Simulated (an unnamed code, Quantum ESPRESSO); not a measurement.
# LiH (Fm-3m): phonons by linear response, part 2 of 5

Aim: the phonon dispersion of LiH (Fm-3m), checked by a second program.

Quantum ESPRESSO 7.5; DFT LDA, scalar-relativistic, plane waves, PseudoDojo norm-conserving pseudopotentials.

So far. Step 2 (A first look): A gap of 2.7 eV opens on this mesh, so the crystal is taken as an insulator; the start stands at -4.1 GPa. Step 4 (Self-consistent run for the response): The cell stands at -0.043 GPa, close enough for phonons. The relaxed cell has a = 3.909 Å (conventional setting).

The database entry behind the starting cell differs from later determinations by our own check (the deuteride, about 0.2 % short), so it need not match the best structure at ambient conditions.

**5. Linear response on the mesh**

Linear response treats each wavevector in the unit cell, with no supercell; the 4×4×4 mesh fixes the range of the force constants to be had.

Contents of ph.in:

```
phonons
&inputph
   prefix = 'x'
   outdir = './tmp'
   fildyn = 'x.dyn'
   tr2_ph = 1.0d-18
   epsil = .true.
   ldisp = .true.
   nq1 = 4
   nq2 = 4
   nq3 = 4
/
```

On the command line:

```sh
$ OMP_NUM_THREADS=1 mpirun -n 4 ph.x -nk 4 -in ph.in > ph.out
```

Numbers of over 12 decimals in the logs are rounded to 6 here.

What it wrote:

```text
[banners, grids, parts of the stress and lines that vanish by symmetry left out]
[banner, memory and clock lines left out]
Program PHONON v.7.5

[...]
Exchange-correlation= PW
                           (   1   4   0   0   0   0   0)
[...]
(   8 q-points):
[...]
kinetic-energy cut-off    =      74.0000  Ry
     charge density cut-off    =     296.0000  Ry
     convergence threshold     =      1.0E-18
[...]
Exchange-correlation= PW
                           (   1   4   0   0   0   0   0)
[...]
q = (   0.0000000   0.0000000   0.0000000 )
     49 Sym.Ops. (with q -> -q+G )
     G cutoff =  409.1916  (   8657 G-vectors)     FFT grid: ( 30, 30, 30)
     number of k points=    72
[...]
Mode symmetry, O_h (m-3m)  point group:
[...]
Dielectric constant
[...]
End of electric fields calculation
          Dielectric constant in cartesian axis
          (       5.009671691      -0.000000000      -0.000000000 )
          (      -0.000000000       5.009671691       0.000000000 )
          (      -0.000000000       0.000000000       5.009671691 )
          Effective charges (d Force / dE) in cartesian axis without acoustic sum rule applied (asr)
           atom    1  Li    Mean Z*:        1.02671
      Ex  (        1.02671       -0.00000       -0.00000 )
      Ey  (       -0.00000        1.02671        0.00000 )
      Ez  (       -0.00000        0.00000        1.02671 )
           atom    2  H     Mean Z*:       -1.02746
      Ex  (       -1.02746        0.00000        0.00000 )
      Ey  (        0.00000       -1.02746       -0.00000 )
      Ez  (        0.00000       -0.00000       -1.02746 )
          Effective charges Sum: Mean:       -0.00075
[...]
Effective charges (d Force / dE) in cartesian axis with asr applied:
           atom    1  Li    Mean Z*:        1.02709
[...]
atom    2  H     Mean Z*:       -1.02709
[...]
Representation #   1 modes #   1   2   3
[...]
End of self-consistent calculation
     Convergence has been achieved
     Representation #   2 modes #   4   5   6
[...]
End of self-consistent calculation
     Convergence has been achieved
[...]
Dielectric constant in cartesian axis
          (       5.009671691      -0.000000000      -0.000000000 )
          (      -0.000000000       5.009671691       0.000000000 )
          (      -0.000000000       0.000000000       5.009671691 )
          Effective charges (d Force / dE) in cartesian axis without acoustic sum rule applied (asr)
           atom    1  Li    Mean Z*:        1.02671
      Ex  (        1.02671       -0.00000       -0.00000 )
      Ey  (       -0.00000        1.02671        0.00000 )
      Ez  (       -0.00000        0.00000        1.02671 )
           atom    2  H     Mean Z*:       -1.02746
      Ex  (       -1.02746        0.00000        0.00000 )
      Ey  (        0.00000       -1.02746       -0.00000 )
      Ez  (        0.00000       -0.00000       -1.02746 )
          Effective charges Sum: Mean:       -0.00075
[...]
Effective charges (d Force / dE) in cartesian axis with asr applied:
           atom    1  Li    Mean Z*:        1.02709
[...]
atom    2  H     Mean Z*:       -1.02709
[...]
Effective charges (d P / du) in cartesian axis
[...]
q = (    0.000000000   0.000000000   0.000000000 )
[...]
freq (    1) =       0.033477 [THz] =       1.116681 [cm-1]
     freq (    2) =       0.033477 [THz] =       1.116681 [cm-1]
     freq (    3) =       0.033477 [THz] =       1.116681 [cm-1]
     freq (    4) =      19.411650 [THz] =     647.502959 [cm-1]
     freq (    5) =      19.411650 [THz] =     647.502959 [cm-1]
     freq (    6) =      19.411650 [THz] =     647.502959 [cm-1]
[...]
Mode symmetry, O_h (m-3m)  point group:
     freq (   1-   3) =          1.1  [cm-1]   --> T_1u G_15  G_4- I
     freq (   4-   6) =        647.5  [cm-1]   --> T_1u G_15  G_4- I
[...]
Mode symmetry, C_3v (3m)   point group:
[...]
Representation #   1 mode #   1
[...]
End of self-consistent calculation
     Convergence has been achieved
     Representation #   2 mode #   2
[...]
End of self-consistent calculation
     Convergence has been achieved
     Representation #   3 modes #   3   4
[...]
Convergence has been achieved
     Representation #   4 modes #   5   6
[...]
Convergence has been achieved
[...]
q = (   -0.250000000   0.250000000  -0.250000000 )
[...]
freq (    1) =       6.568612 [THz] =     219.105302 [cm-1]
     freq (    2) =       6.568612 [THz] =     219.105302 [cm-1]
     freq (    3) =      11.101728 [THz] =     370.313773 [cm-1]
     freq (    4) =      23.380390 [THz] =     779.885855 [cm-1]
     freq (    5) =      23.380390 [THz] =     779.885855 [cm-1]
     freq (    6) =      32.986768 [THz] =    1100.320129 [cm-1]
[...]
Mode symmetry, C_3v (3m)   point group:
     freq (   1-   2) =        219.1  [cm-1]   --> E    L_3
     freq (   3-   3) =        370.3  [cm-1]   --> A_1  L_1
     freq (   4-   5) =        779.9  [cm-1]   --> E    L_3
     freq (   6-   6) =       1100.3  [cm-1]   --> A_1  L_1
[...]
Mode symmetry, D_3d (-3m)  point group:
[...]
Representation #   1 mode #   1
[...]
Convergence has been achieved
     Representation #   2 modes #   2   3
[...]
Convergence has been achieved
     Representation #   3 mode #   4
[...]
Convergence has been achieved
     Representation #   4 modes #   5   6
[...]
Convergence has been achieved
[...]
q = (    0.500000000  -0.500000000   0.500000000 )
[...]
freq (    1) =       8.975817 [THz] =     299.401018 [cm-1]
     freq (    2) =       8.975817 [THz] =     299.401018 [cm-1]
[...]
Mode symmetry, D_3d (-3m)  point group:
     freq (   1-   2) =        299.4  [cm-1]   --> E_u  L_3'
     freq (   3-   3) =        539.6  [cm-1]   --> A_2u L_2'
     freq (   4-   5) =        834.8  [cm-1]   --> E_g  L_3
     freq (   6-   6) =       1077.4  [cm-1]   --> A_1g L_1
[...]
Mode symmetry, C_4v (4mm)  point group:
[...]
Convergence has been achieved
[...]
Convergence has been achieved
[...]
Convergence has been achieved
[...]
Convergence has been achieved
[...]
q = (    0.000000000   0.500000000   0.000000000 )
[...]
Mode symmetry, C_4v (4mm)  point group:
     freq (   1-   2) =        259.5  [cm-1]   --> E    G_5 D_5
     freq (   3-   3) =        364.7  [cm-1]   --> A_1  G_1 D_1
     freq (   4-   5) =        767.8  [cm-1]   --> E    G_5 D_5
     freq (   6-   6) =       1080.2  [cm-1]   --> A_1  G_1 D_1
[...]
Mode symmetry, C_s (m)     point group:
[...]
q = (    0.750000000  -0.250000000   0.750000000 )
[...]
Mode symmetry, C_s (m)     point group:
     freq (   1-   1) =        318.9  [cm-1]   --> A''
     freq (   2-   2) =        352.9  [cm-1]   --> A'
     freq (   3-   3) =        462.7  [cm-1]   --> A'
     freq (   4-   4) =        844.0  [cm-1]   --> A''
     freq (   5-   5) =        899.0  [cm-1]   --> A'
     freq (   6-   6) =       1038.7  [cm-1]   --> A'
[...]
Mode symmetry, C_2v (mm2)  point group:
[...]
q = (    0.500000000   0.000000000   0.500000000 )
[...]
Mode symmetry, C_2v (mm2)  point group:
     freq (   1-   1) =        288.6  [cm-1]   --> B_1  D_3  S_3
     freq (   2-   2) =        344.4  [cm-1]   --> B_2  D_4  S_4
     freq (   3-   3) =        455.6  [cm-1]   --> A_1  D_1  S_1
     freq (   4-   4) =        836.8  [cm-1]   --> B_1  D_3  S_3
     freq (   5-   5) =        866.9  [cm-1]   --> B_2  D_4  S_4
     freq (   6-   6) =       1055.0  [cm-1]   --> A_1  D_1  S_1
[...]
Mode symmetry, D_4h(4/mmm) point group:
[...]
Convergence has been achieved
[...]
Convergence has been achieved
[...]
Convergence has been achieved
[...]
Convergence has been achieved
[...]
q = (    0.000000000  -1.000000000   0.000000000 )
[...]
freq (    5) =      25.816858 [THz] =     861.157680 [cm-1]
     freq (    6) =      31.405282 [THz] =    1047.567432 [cm-1]
[...]
Mode symmetry, D_4h(4/mmm) point group:
     freq (   1-   2) =        336.8  [cm-1]   --> E_u  X_5' M_5'
     freq (   3-   3) =        450.5  [cm-1]   --> A_2u X_4' M_4'
     freq (   4-   5) =        861.2  [cm-1]   --> E_u  X_5' M_5'
     freq (   6-   6) =       1047.6  [cm-1]   --> A_2u X_4' M_4'
[...]
Mode symmetry, D_2d (-42m) point group:
[...]
Representation #   1 mode #   1
[...]
Convergence has been achieved
     Representation #   2 mode #   2
[...]
Convergence has been achieved
     Representation #   3 modes #   3   4
[...]
End of self-consistent calculation
     Convergence has been achieved
     Representation #   4 modes #   5   6
[...]
End of self-consistent calculation
     Convergence has been achieved
[...]
q = (   -0.500000000  -1.000000000   0.000000000 )
[...]
freq (    1) =      11.203189 [THz] =     373.698174 [cm-1]
     freq (    2) =      12.070406 [THz] =     402.625395 [cm-1]
     freq (    3) =      12.070406 [THz] =     402.625395 [cm-1]
     freq (    4) =      27.401225 [THz] =     914.006474 [cm-1]
     freq (    5) =      28.767236 [THz] =     959.571706 [cm-1]
     freq (    6) =      28.767236 [THz] =     959.571706 [cm-1]
[...]
Mode symmetry, D_2d (-42m) point group:
     freq (   1-   1) =        373.7  [cm-1]   --> B_2  X_3  W_2
     freq (   2-   3) =        402.6  [cm-1]   --> E    X_5  W_3
     freq (   4-   4) =        914.0  [cm-1]   --> A_1  X_1  W_1
     freq (   5-   6) =        959.6  [cm-1]   --> E    X_5  W_3
```

Numbers from this step:

* miss of the charge sum rule: 7.50e-4 e
* largest acoustic frequency at the zone centre before the sum rule: 1.12 cm⁻¹
* highest optical zone-centre mode (no LO-TO term): 647.5 cm⁻¹
* lowest optical zone-centre mode: 647.5 cm⁻¹
* mean high-frequency dielectric constant: 5.010
* largest Born charge in size (third of the trace): 1.028 e
* lowest mode on the q mesh (acoustic ones at the zone centre apart): 219.1 cm⁻¹

Frequencies (cm⁻¹) at each irreducible wavevector; negative means imaginary. Frequencies by wavevector:

| q (fractions) | star | mode 1 | mode 2 | mode 3 | mode 4 | mode 5 | mode 6 |
| --- | --- | --- | --- | --- | --- | --- | --- |
| 0 0 0 | 1 | 1.12 | 1.12 | 1.12 | 647.5 | 647.5 | 647.5 |
| 0 0 0.25 | 8 | 219.1 | 219.1 | 370.3 | 779.9 | 779.9 | 1100 |
| 0 0 -0.5 | 4 | 299.4 | 299.4 | 539.6 | 834.8 | 834.8 | 1077 |
| 0 0.25 0.25 | 6 | 259.5 | 259.5 | 364.7 | 767.8 | 767.8 | 1080 |
| 0 0.25 -0.5 | 24 | 318.9 | 352.9 | 462.7 | 844 | 899 | 1039 |
| 0 0.25 -0.25 | 12 | 288.6 | 344.4 | 455.6 | 836.8 | 866.9 | 1055 |
| 0 -0.5 -0.5 | 3 | 336.8 | 336.8 | 450.5 | 861.2 | 861.2 | 1048 |
| 0.25 -0.5 -0.25 | 6 | 373.7 | 402.6 | 402.6 | 914 | 959.6 | 959.6 |

Born charge (rows field, columns displacement), before the sum rule (e), principal values of the symmetric part by kind of site:

| atom | atoms with these values | low | middle | high | mean |
| --- | --- | --- | --- | --- | --- |
| Li1 | 1 | 1.03 | 1.03 | 1.03 | 1.03 |
| H2 | 1 | -1.03 | -1.03 | -1.03 | -1.03 |

In full for Li1:

```
1.03 0.00 0.00
0.00 1.03 0.00
0.00 0.00 1.03
```

High-frequency dielectric tensor:

```
5.01 0.00 0.00
0.00 5.01 0.00
0.00 0.00 5.01
```

The acoustic modes at Γ come out as far as 1.1 cm⁻¹ from zero, where they should vanish, a small numerical error; the Born charges miss their sum rule by 7.5e-4 e, which is good.

**6. Fourier transform to real space**

The dynamical matrices of the mesh are Fourier-transformed to force constants in real space, after the long-range dipole part is taken out.

Contents of q2r.in:

```
&input
   fildyn = 'x.dyn'
   zasr = 'simple'
   flfrc = 'x.fc'
/
```

On the command line:

```sh
$ q2r.x < q2r.in > q2r.out
```

What it wrote:

```text
[banners, grids, parts of the stress and lines that vanish by symmetry left out]
[banner, memory and clock lines left out]
Program Q2R v.7.5

  reading grid info from file x.dyn0

  reading force constants from file x.dyn1
 macroscopic fields = T
   5.00967  -0.00000  -0.00000
  -0.00000   5.00967   0.00000
[...]
na=            1
[...]
na=            2
[...]
0.00000  -1.02746  -0.00000
   0.00000  -0.00000  -1.02746
  alpha Ewald:    1.382404
  nqs=            1
 q=   0.00000000  0.00000000  0.00000000
  reading force constants from file x.dyn2
  alpha Ewald:    1.382404
  nqs=            8
 q=  -0.25000000  0.25000000 -0.25000000
[...]
reading force constants from file x.dyn7
  alpha Ewald:    1.382404
  nqs=            3
[...]
reading force constants from file x.dyn8
  alpha Ewald:    1.382404
  nqs=            6
[...]
q=  -1.00000000 -0.50000000  0.00000000
 q=   0.00000000 -0.50000000 -1.00000000

      q-space grid ok, #points =   64

      fft-check success (sum of imaginary terms < 10^-12)
```

**7. Interpolated phonon bands**

From the force constants any wavevector is cheap; points of the mesh come back as solved, but for the sum rule and, in polar crystals, the LO-TO term at Γ; the rest is interpolation.

Contents of matdyn.in:

```
&input
   asr = 'simple'
   flfrc = 'x.fc'
   flfrq = 'x.freq'
   flvec = 'x.modes'
   q_in_band_form = .true.
   q_in_cryst_coord = .true.
/
8
  0.0000000   0.0000000   0.0000000  12  ! GAMMA
 -0.0000000   0.5000000   0.5000000  12  ! X
 -0.0000000   0.6250000   0.3750000   1  ! U
 -0.3750000   0.3750000   0.0000000  12  ! K
  0.0000000   0.0000000   0.0000000  12  ! GAMMA
  0.0000000   0.5000000   0.0000000  12  ! L
 -0.2500000   0.5000000   0.2500000  12  ! W
 -0.0000000   0.5000000   0.5000000   1  ! X
```

On the command line:

```sh
$ matdyn.x -in matdyn.in > matdyn.out
```

What it wrote:

```text
[banner, memory and clock lines left out]
Program MATDYN v.7.5

 mass for atomic type   1 not given; uses mass from file x.fc
 mass for atomic type   2 not given; uses mass from file x.fc
```

Numbers from this step:

```
lowest frequency on the path : 0 cm⁻¹
```

Matdyn.x, sum rule simple. Phonon branches along the path, in cm⁻¹:

| point | branch 1 | branch 2 | branch 3 | branch 4 | branch 5 | branch 6 |
| --- | --- | --- | --- | --- | --- | --- |
| Γ | 0 | 0 | 0 | 648 | 648 | 1099 |
| X | 337 | 337 | 450 | 861 | 861 | 1048 |
| U | 333 | 412 | 423 | 860 | 962 | 996 |
| jump to K | 333 | 412 | 423 | 860 | 962 | 996 |
| Γ | 0 | 0 | 0 | 648 | 648 | 1099 |
| L | 299 | 299 | 540 | 835 | 835 | 1077 |
| W | 374 | 403 | 403 | 914 | 960 | 960 |
| X | 337 | 337 | 450 | 861 | 861 | 1048 |

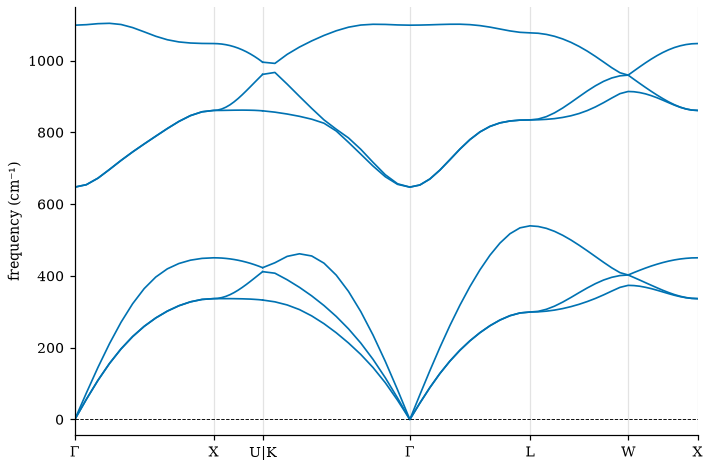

Phonon branches along the path.

All branches are real along the path.

**8. Sums over the zone**

Sums over the zone need many more wavevectors than were solved, so the interpolation is sampled on a dense mesh.

Contents of matdyn.in:

```
&input
   asr = 'simple'
   flfrc = 'x.fc'
   dos = .true.
   fldos = 'x.dos'
   nk1 = 20
   nk2 = 20
   nk3 = 20
   deltaE = 1.0
/
```

On the command line:

```sh
$ matdyn.x -in matdyn.in > matdyn.out
```

What it wrote:

```text
[banner, memory and clock lines left out]
Program MATDYN v.7.5

 mass for atomic type   1 not given; uses mass from file x.fc
 mass for atomic type   2 not given; uses mass from file x.fc
```

Numbers from this step:

```yaml
share_of_modes_beyond_3i_cm_minus1_on_the_dense_interpolated_mesh: 0
zero_point_energy_per_atom: 117.6 meV
heat_capacity_at_300_k: 13.02 J/(mol atoms K)
vibrational_entropy_at_300_k: 8.728 J/(mol atoms K)
```

The phonon density of states has structure finer than the step of the table below, so its rows give means over 50 cm⁻¹, whole bins alone (the curve runs from 0 to 1099 cm⁻¹). Peaks (cm⁻¹: height): total 336.0: 0.0217, 441.0: 0.0209, 840.0: 0.0235, 1043.0: 0.0124; H 840.0: 0.0233, 1043.0: 0.0124; Li 336.0: 0.0215, 441.0: 0.0208.

Tetrahedra. Table of phonon density of states by wavenumber; means over each step; values in 1/cm⁻¹/cell:

| wavenumber (cm⁻¹) | total | H | Li |
| --- | --- | --- | --- |
| 50 | 5.5e-5 | 5.0e-6 | 4.6e-5 |
| 100 | 3.1e-4 | 3.4e-5 | 2.8e-4 |
| 150 | 9.1e-4 | 7.9e-5 | 8.3e-4 |
| 200 | 0.00226 | 1.4e-4 | 0.00212 |
| 250 | 0.00540 | 2.0e-4 | 0.00520 |
| 300 | 0.0154 | 2.1e-4 | 0.0152 |
| 350 | 0.0146 | 1.5e-4 | 0.0145 |
| 400 | 0.00588 | 1.1e-4 | 0.00578 |
| 450 | 0.0115 | 1.2e-4 | 0.0114 |
| 500 | 0.00342 | 3.0e-5 | 0.00339 |
| 550 | 2.3e-4 | 7.0e-7 | 2.3e-4 |
| 600 | 0 | 0 | 0 |
| 650 | 1.6e-4 | 1.4e-4 | 1.8e-5 |
| 700 | 0.00103 | 9.4e-4 | 8.9e-5 |
| 750 | 0.00267 | 0.00252 | 1.5e-4 |
| 800 | 0.00709 | 0.00689 | 2.0e-4 |
| 850 | 0.0187 | 0.0186 | 1.4e-4 |
| 900 | 0.00757 | 0.00754 | 3.0e-5 |
| 950 | 0.00278 | 0.00278 | 4.7e-6 |
| 1000 | 0.00409 | 0.00409 | 3.0e-6 |
| 1050 | 0.0108 | 0.0107 | 1.2e-4 |

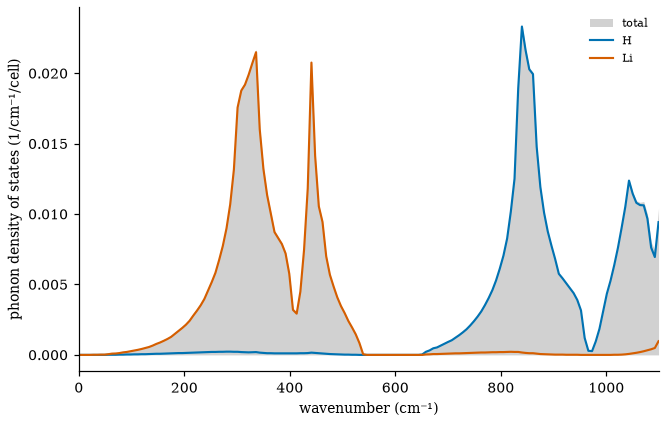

Phonon density of states, plotted against wavenumber.

Harmonic thermodynamic functions per atom, summed over the density of states scaled to three modes an atom; melting is ignored. Thermodynamic functions:

| T (K) | F_vib (meV/atom) | S (J/mol-atom/K) | C_V (J/mol-atom/K) |
| --- | --- | --- | --- |
| 0 | 117.6 | 0 | 0 |
| 50 | 117.6 | 0.058 | 0.236 |
| 100 | 117.4 | 0.792 | 2.507 |
| 200 | 114.8 | 4.407 | 8.403 |
| 300 | 108 | 8.728 | 13.02 |
| 400 | 96.77 | 12.96 | 16.37 |
| 500 | 81.28 | 16.88 | 18.66 |
| 600 | 61.92 | 20.43 | 20.21 |
| 700 | 39.06 | 23.63 | 21.28 |
| 800 | 13.05 | 26.52 | 22.04 |
| 900 | -15.82 | 29.15 | 22.59 |
| 1000 | -47.3 | 31.55 | 23 |

At 300 K the heat capacity has reached 52 % of the Dulong-Petit value.

**9. Modes with the sum rule**

A rigid shift of the crystal must cost nothing, but grids and finite bases break this; the acoustic sum rule is imposed before the matrix is diagonalised again. With Born charges the intensities follow, and the static dielectric tensor.

Contents of dynmat.in:

```
&input
   fildyn = 'x.dyn1'
   asr = 'simple'
   fileig = 'dynmat.eig'
   lperm = .true.
/
```

On the command line:

```sh
$ dynmat.x -in dynmat.in > dynmat.out
```

What it wrote:

```text
[banner, memory and clock lines left out]
Program DYNMAT v.7.5

     Reading Dynamical Matrix from file x.dyn1
     ...Force constants read
     ...epsilon and Z* read
     A direction for q was not specified:TO-LO splitting will be absent

     Polarizability (A^3 units)
     multiply by 0.427980 for Clausius-Mossotti correction
         4.765786   -0.000000   -0.000000
        -0.000000    4.765786    0.000000
        -0.000000    0.000000    4.765786

     IR activities are in (D/A)^2/amu units

# mode   [cm-1]    [THz]      IR
    1     -0.00   -0.0000    0.0000
    2      0.00    0.0000    0.0000
    3      0.00    0.0000    0.0000
    4    647.51   19.4118   27.6517
    5    647.51   19.4118   27.6517
    6    647.51   19.4118   27.6517

Electronic dielectric permittivity tensor (relative, adimensional)
         5.009672   -0.000000   -0.000000
        -0.000000    5.009672    0.000000
        -0.000000    0.000000    5.009672

 ... with zone-center polar mode contributions
        14.427408   -0.000000   -0.000000
        -0.000000   14.427408    0.000000
        -0.000000    0.000000   14.427408
```

Numbers from this step:

- mean static dielectric constant: 14.43

Unit eigenvectors of the mass-weighted matrix after the sum rule; no LO-TO term. The modes at Γ (shares of kinetic energy by element, %):

| mode | frequency (cm⁻¹) | symmetry | Li % | H % |
| --- | --- | --- | --- | --- |
| 1 | 0.0 | acoustic | 87 | 13 |
| 2 | 0.0 | acoustic | 87 | 13 |
| 3 | 0.0 | acoustic | 87 | 13 |
| 4 | 647.5 | T1u | 13 | 87 |
| 5 | 647.5 | T1u | 13 | 87 |
| 6 | 647.5 | T1u | 13 | 87 |

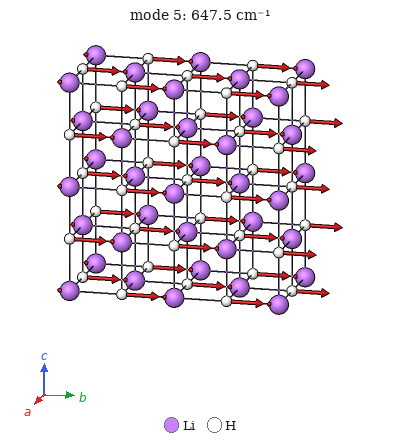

Displacement patterns of mode 5 at Γ; arrows are exaggerated. 1×2×2 conventional cells are drawn. Some periodic images of atoms are drawn too.

Degenerate modes summed, no LO-TO term. Infrared lines, with heights relative to the strongest:

| position (cm⁻¹) | lines merged | label | IR intensity, relative |
| --- | --- | --- | --- |
| 648 | 3 | T1u | 100 |

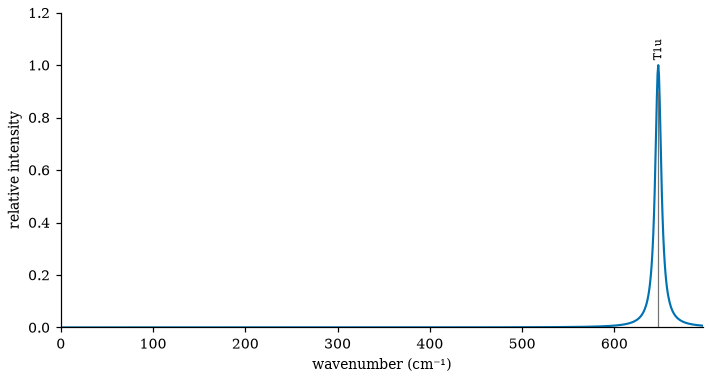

The infrared spectrum, broadened with Lorentzians of width 8 cm⁻¹; bars mark the lines.

Static dielectric tensor (ions relaxed, fixed cell):

```
14.43  0.00  0.00
 0.00 14.43  0.00
 0.00  0.00 14.43
```

The rule moves no optical mode by more than 0.1 cm⁻¹.

[end of part 2 of 5]

[Host names and launcher messages were left out of these logs when they were recorded.]

[Logs are printed without paths, hosts, clocks, repeated set-up lines and the standing remarks that a program may print on its own settings, such as how far it seeks lower states.]

[Hosts, paths, dates, database ids (printed as entryN), source tags and the programs' standing remarks are cut or masked in the printed files.]
